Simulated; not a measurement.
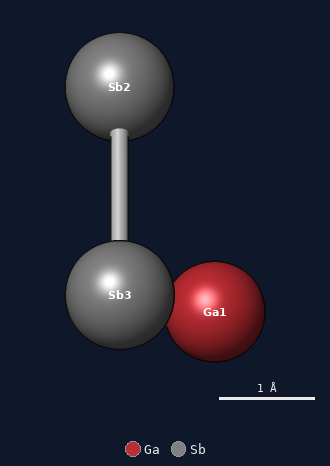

Fig. 1: The starting structure (ball-and-stick view, seen at an oblique angle; atoms are numbered from 1 in the order of the input). Sticks mark near contacts.

# Molecular dynamics of GaSb$_{2}$

GaSb$_{2}$, multiplicity 2, computed with UKS PBE/def2-SVP.

The geometry comes from this level: r2SCAN-D4/def2-TZVP. Figures and captions count atoms from 1; the log counts them from 0 in places.

Input
```yaml
crystal:
  periodic: [false, false, false]
  atoms:
    - {symbol: Ga, position_ang: [-0.898212, 0.566383, 1.402448]}
    - {symbol: Sb, position_ang: [0.494321, 0.914997, -1.157248]}
    - {symbol: Sb, position_ang: [0.403881, -1.481370, -0.245201]}
basis:
  gaussian: {orbitals: def2-SVP}
magnetization: {spin_polarized: true, initial_magnetization: 1}
hamiltonian: {xc: {name: PBE}}
md: {timestep: 2 fs, n_steps: 15, ensemble: nvt_langevin, temperature: 1500, initial_velocities: maxwell_boltzmann, friction: 0.01, seed: 999}
scf: {omitted_lower_state_checks: [starts]}
```

Launched with:
```bash
dft run in.yaml --threads 4 --pin off --events-out ev --progress --plain --max-ram 3916MiB
```

What the program printed
```
Functional definition: PBE
  name "PBE"
  cite "Perdew, Burke & Ernzerhof, Phys. Rev. Lett. 77, 3865 (1996) doi:10.1103/PhysRevLett.77.3865"
  parent pbe
  parameter kappa = 0.804
  parameter beta = 0.06672455060314922
  exchange = pbe_x(kappa = kappa, mu = beta*pi^2/3)
  correlation = pbe_c(beta = beta)
these checks for a lower state are left out or cut short: starts
987 factors; their error is unknown
mean field evaluation 1: about -65438.7483 eV, gradient 1.5e1 eV
mean field evaluation 2: about -65437.5719 eV, gradient 2.3e1 eV
mean field evaluation 4: about -65439.4666 eV, gradient 1.0e0 eV
mean field evaluation 8: about -65439.4519 eV, gradient 5.0e-2 eV
mean field evaluation 16: about -65439.4519 eV, gradient 1.5e-5 eV
mean field -65439.45189495 eV, -2404.8555006858 hartree, gradient 1.5e-5 eV, S^2 0.752005; 0 other end points of the search recorded, 0 dependent functions left out
the calculation of the forces begins
reference -65439.45192261 eV, -2404.8555017022 hartree; 39, 38 occupied and 45, 46 virtual orbitals, 987 factors
md step     0: t =     0.00 fs  T =  1000.0 K  F+E_penalty+E_count = -65439.45189495 eV  E_kin = 0.387780 eV  (31 SCF iters)
these checks for a lower state are left out or cut short: starts, cluster_reference, orbital_swaps, neighbouring_geometries, increment
987 factors; their error is unknown
mean field -65439.43635747 eV, -2404.8549296938 hartree, gradient 3.6e-5 eV, S^2 0.751992; 0 other end points of the search recorded, 0 dependent functions left out
[... from here on the field's lines of each further geometry are left out, up to the last ...]
md step     1: t =     2.00 fs  T =   821.2 K  F+E_penalty+E_count = -65439.43635747 eV  E_kin = 0.318463 eV  (33 SCF iters)
md step     2: t =     4.00 fs  T =   653.3 K  F+E_penalty+E_count = -65439.41679390 eV  E_kin = 0.253325 eV  (31 SCF iters)
md step     3: t =     6.00 fs  T =   457.7 K  F+E_penalty+E_count = -65439.39589067 eV  E_kin = 0.177476 eV  (31 SCF iters)
md step     4: t =     8.00 fs  T =   473.9 K  F+E_penalty+E_count = -65439.37476474 eV  E_kin = 0.183762 eV  (31 SCF iters)
md step     5: t =    10.00 fs  T =   405.3 K  F+E_penalty+E_count = -65439.35466076 eV  E_kin = 0.157186 eV  (33 SCF iters)
md step     6: t =    12.00 fs  T =   545.0 K  F+E_penalty+E_count = -65439.33553301 eV  E_kin = 0.211342 eV  (33 SCF iters)
md step     7: t =    14.00 fs  T =   579.0 K  F+E_penalty+E_count = -65439.31829664 eV  E_kin = 0.224526 eV  (33 SCF iters)
md step     8: t =    16.00 fs  T =   539.2 K  F+E_penalty+E_count = -65439.30701345 eV  E_kin = 0.209099 eV  (33 SCF iters)
md step     9: t =    18.00 fs  T =   752.8 K  F+E_penalty+E_count = -65439.29819401 eV  E_kin = 0.291913 eV  (32 SCF iters)
md step    10: t =    20.00 fs  T =   876.7 K  F+E_penalty+E_count = -65439.28690902 eV  E_kin = 0.339985 eV  (33 SCF iters)
md step    11: t =    22.00 fs  T =   935.2 K  F+E_penalty+E_count = -65439.27271062 eV  E_kin = 0.362642 eV  (32 SCF iters)
md step    12: t =    24.00 fs  T =   695.1 K  F+E_penalty+E_count = -65439.26055598 eV  E_kin = 0.269544 eV  (32 SCF iters)
md step    13: t =    26.00 fs  T =   787.4 K  F+E_penalty+E_count = -65439.25710984 eV  E_kin = 0.305321 eV  (30 SCF iters)
md step    14: t =    28.00 fs  T =   876.3 K  F+E_penalty+E_count = -65439.25961323 eV  E_kin = 0.339814 eV  (31 SCF iters)
the calculation of the forces begins
reference -65439.26273123 eV, -2404.8485490471 hartree; 39, 38 occupied and 45, 46 virtual orbitals, 987 factors
these checks for a lower state are left out or cut short: starts
987 factors; their error is unknown
mean field -65439.26270387 eV, -2404.8485480417 hartree, gradient 2.6e-5 eV, S^2 0.751963; 0 other end points of the search recorded, 0 dependent functions left out
the calculation of the forces begins
reference -65439.26273123 eV, -2404.8485490471 hartree; 39, 38 occupied and 45, 46 virtual orbitals, 987 factors
md step    15: t =    30.00 fs  T =   800.8 K  F+E_penalty+E_count = -65439.26270387 eV  E_kin = 0.310520 eV  (18 SCF iters)
```

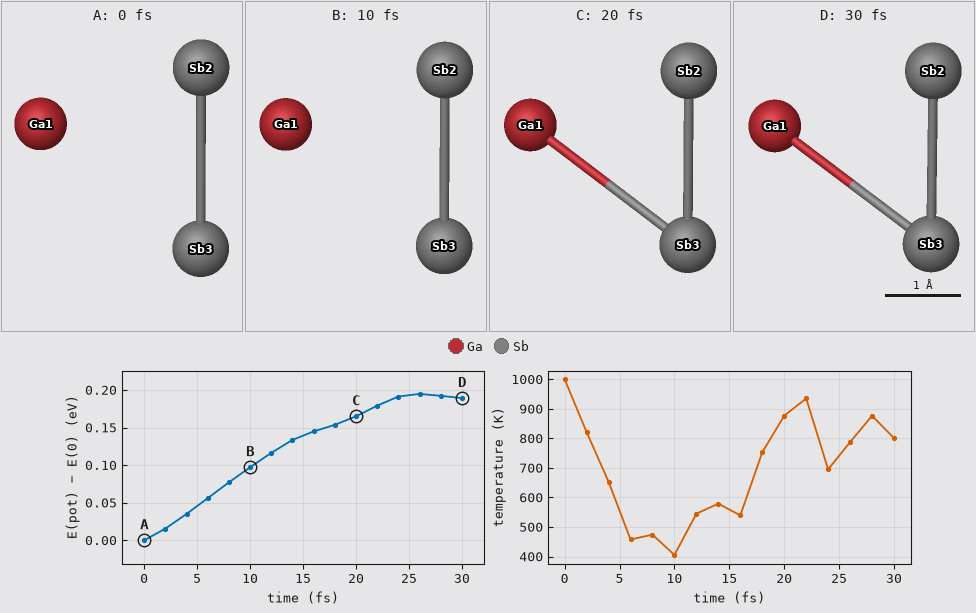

Fig. 2: Frames of the molecular dynamics (ball-and-stick, seen at a tilt) above the curves, on which the letters mark them. The trajectory kept here has 16 frames over 30 fs. The temperature starts at 1000 K, ranges from 405 to 1000 K and averages 783 K over the second half. The potential energy ends 0.189 eV above its first value. After an unweighted best fit of the last frame on the first, the root-mean-square displacement is 0.05 Å.

```
Total energy: -65439.26273123 eV, -2404.8485490471 hartree
Atom 0 at    -0.817951     0.606737     1.360259 Å, force    -0.274214     0.261365     0.458008 eV/Å
Atom 1 at     0.473811     0.836731    -1.223622 Å, force     0.274220     2.367256    -1.224911 eV/Å
Atom 2 at     0.321373    -1.423771    -0.267127 Å, force    -0.000006    -2.628621     0.766904 eV/Å
Dipole moment:    -0.012574     0.005038     0.023028 e Å
Checks for a lower state left out: starts
```

Trajectory as extended XYZ (Å, eV, eV/Å), 16 frames, from step=0 to step=15
```
3
Properties=species:S:1:pos:R:3:forces:R:3 step=0 time_fs=0.0 energy=-65439.45189 temperature=1000.0
Ga   -0.8982    0.5664    1.4024   -0.1070   0.0686   0.1667
Sb    0.4943    0.9150   -1.1572    0.0747   0.5448  -0.3026
Sb    0.4039   -1.4814   -0.2452    0.0323  -0.6134   0.1359
3
Properties=species:S:1:pos:R:3:forces:R:3 step=1 time_fs=2.0 energy=-65439.43636 temperature=821.2
Ga   -0.8909    0.5647    1.4007   -0.1334   0.0883   0.2084
Sb    0.4941    0.9056   -1.1545    0.0986   0.8151  -0.4282
Sb    0.4000   -1.4731   -0.2473    0.0348  -0.9034   0.2198
3
Properties=species:S:1:pos:R:3:forces:R:3 step=2 time_fs=4.0 energy=-65439.41679 temperature=653.3
Ga   -0.8863    0.5632    1.3993   -0.1536   0.1029   0.2408
Sb    0.4931    0.8955   -1.1519    0.1203   1.0876  -0.5505
Sb    0.3971   -1.4665   -0.2496    0.0333  -1.1905   0.3097
3
Properties=species:S:1:pos:R:3:forces:R:3 step=3 time_fs=6.0 energy=-65439.39589 temperature=457.7
Ga   -0.8822    0.5626    1.3986   -0.1709   0.1159   0.2688
Sb    0.4914    0.8868   -1.1503    0.1393   1.3321  -0.6606
Sb    0.3944   -1.4607   -0.2508    0.0316  -1.4481   0.3918
3
Properties=species:S:1:pos:R:3:forces:R:3 step=4 time_fs=8.0 energy=-65439.37477 temperature=473.9
Ga   -0.8771    0.5628    1.3961   -0.1900   0.1306   0.3000
Sb    0.4902    0.8794   -1.1501    0.1586   1.5445  -0.7611
Sb    0.3915   -1.4556   -0.2521    0.0314  -1.6751   0.4612
3
Properties=species:S:1:pos:R:3:forces:R:3 step=5 time_fs=10.0 energy=-65439.35466 temperature=405.3
Ga   -0.8711    0.5632    1.3928   -0.2091   0.1455   0.3318
Sb    0.4883    0.8731   -1.1515    0.1770   1.7249  -0.8502
Sb    0.3878   -1.4515   -0.2542    0.0321  -1.8705   0.5185
3
Properties=species:S:1:pos:R:3:forces:R:3 step=6 time_fs=12.0 energy=-65439.33553 temperature=545.0
Ga   -0.8642    0.5630    1.3892   -0.2278   0.1612   0.3637
Sb    0.4861    0.8676   -1.1543    0.1939   1.8815  -0.9302
Sb    0.3839   -1.4480   -0.2572    0.0338  -2.0428   0.5665
3
Properties=species:S:1:pos:R:3:forces:R:3 step=7 time_fs=14.0 energy=-65439.31830 temperature=579.0
Ga   -0.8577    0.5629    1.3848   -0.2437   0.1758   0.3916
Sb    0.4838    0.8619   -1.1589    0.2092   2.0140  -0.9992
Sb    0.3791   -1.4458   -0.2608    0.0344  -2.1898   0.6077
3
Properties=species:S:1:pos:R:3:forces:R:3 step=8 time_fs=16.0 energy=-65439.30701 temperature=539.2
Ga   -0.8529    0.5646    1.3812   -0.2520   0.1854   0.4077
Sb    0.4815    0.8569   -1.1645    0.2203   2.0979  -1.0439
Sb    0.3729   -1.4451   -0.2642    0.0318  -2.2833   0.6362
3
Properties=species:S:1:pos:R:3:forces:R:3 step=9 time_fs=18.0 energy=-65439.29819 temperature=752.8
Ga   -0.8493    0.5682    1.3783   -0.2547   0.1931   0.4139
Sb    0.4801    0.8527   -1.1715    0.2292   2.1648  -1.0769
Sb    0.3653   -1.4436   -0.2670    0.0254  -2.3579   0.6631
3
Properties=species:S:1:pos:R:3:forces:R:3 step=10 time_fs=20.0 energy=-65439.28691 temperature=876.7
Ga   -0.8447    0.5728    1.3755   -0.2576   0.2031   0.4207
Sb    0.4791    0.8480   -1.1796    0.2399   2.2485  -1.1185
Sb    0.3570   -1.4410   -0.2692    0.0177  -2.4516   0.6978
3
Properties=species:S:1:pos:R:3:forces:R:3 step=11 time_fs=22.0 energy=-65439.27271 temperature=935.2
Ga   -0.8386    0.5782    1.3724   -0.2635   0.2160   0.4331
Sb    0.4774    0.8435   -1.1879    0.2527   2.3480  -1.1710
Sb    0.3489   -1.4371   -0.2710    0.0108  -2.5640   0.7380
3
Properties=species:S:1:pos:R:3:forces:R:3 step=12 time_fs=24.0 energy=-65439.26056 temperature=695.1
Ga   -0.8332    0.5841    1.3687   -0.2715   0.2310   0.4483
Sb    0.4761    0.8403   -1.1960    0.2650   2.4240  -1.2172
Sb    0.3416   -1.4326   -0.2713    0.0066  -2.6550   0.7689
3
Properties=species:S:1:pos:R:3:forces:R:3 step=13 time_fs=26.0 energy=-65439.25711 temperature=787.4
Ga   -0.8283    0.5904    1.3656   -0.2756   0.2439   0.4565
Sb    0.4754    0.8385   -1.2047    0.2711   2.4338  -1.2336
Sb    0.3349   -1.4291   -0.2701    0.0045  -2.6777   0.7772
3
Properties=species:S:1:pos:R:3:forces:R:3 step=14 time_fs=28.0 energy=-65439.25961 temperature=876.3
Ga   -0.8228    0.5981    1.3632   -0.2748   0.2529   0.4570
Sb    0.4746    0.8375   -1.2143    0.2725   2.4030  -1.2301
Sb    0.3282   -1.4264   -0.2688    0.0023  -2.6559   0.7730
3
Properties=species:S:1:pos:R:3:forces:R:3 step=15 time_fs=30.0 energy=-65439.26270 temperature=800.8
Ga   -0.8180    0.6067    1.3603   -0.2742   0.2614   0.4580
Sb    0.4738    0.8367   -1.2236    0.2742   2.3673  -1.2249
Sb    0.3214   -1.4238   -0.2671    0.0000  -2.6286   0.7669
```

Summary

- outcome: finished
- mean temperature over the second half: 783 K
- trajectory: 15 steps, 30 fs
- ensemble: nvt_langevin
- temperature in the input: 1500 K
- time step: 2 fs
- potential energy (last step): −65439.2627 eV
- ⟨S²⟩ (last step): 0.752
- SCF solution under orbital rotations (last step): stable
- largest force (length of the vector) (last step): 2.738 eV/Å
- dipole moment (last step): 0.13 D
- hardware: 4 threads of Arm Neoverse V2, 23 GiB of memory available, shared host
- wall time: 19 s (CPU time 70 s)
- peak memory: 0.35 GiB

So short a trajectory is not equilibrated. The logged temperature at the start can lie below the typed one, since it is counted over all degrees of freedom. The temperature stays far from the 1500 K of the thermostat over the second half: the run isn't equilibrated.
